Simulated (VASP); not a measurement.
# Thermal expansion of Cu

Copper (Cu, space group Fm3̄m, No. 225), a = 3.564 Å. Computed with PBEsol phonons from VASP in the quasi-harmonic approximation.

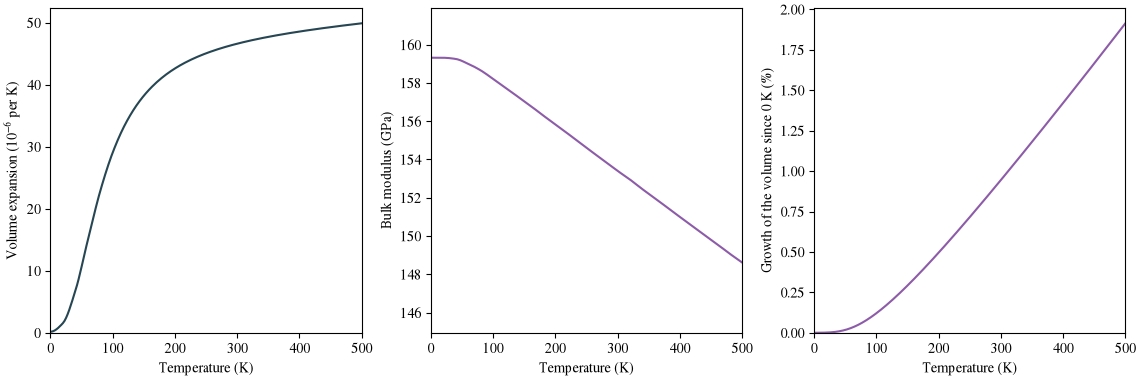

At 300 K the volume grows by 46.6 × 10⁻⁶ per kelvin, which is 15.5 × 10⁻⁶ for a length. The bulk modulus falls from 159 GPa near 0 K to 149 GPa at 500 K. From 0 to 500 K the volume grows by 1.91 % in all. These are quasi-harmonic values: phonons at several volumes, no other anharmonic effects.

Measured cost of this study's runs, whether or not they are used above (VASP, PBEsol, Cu, cutoff 400 eV), all on 12 MPI ranks of Intel Xeon 6975P-C (Granite Rapids), shared host:

| run | atoms | k-mesh | supercell | runs | wall time |
| --- | --- | --- | --- | --- | --- |
| cell relaxation | 1 | 16×16×16 | – | 8 | 1.6 to 4.2 s each |
| finite displacements | 64 in the unit cell | 4×4×4 | 4×4×4 | 5 | 29 to 36 min each |
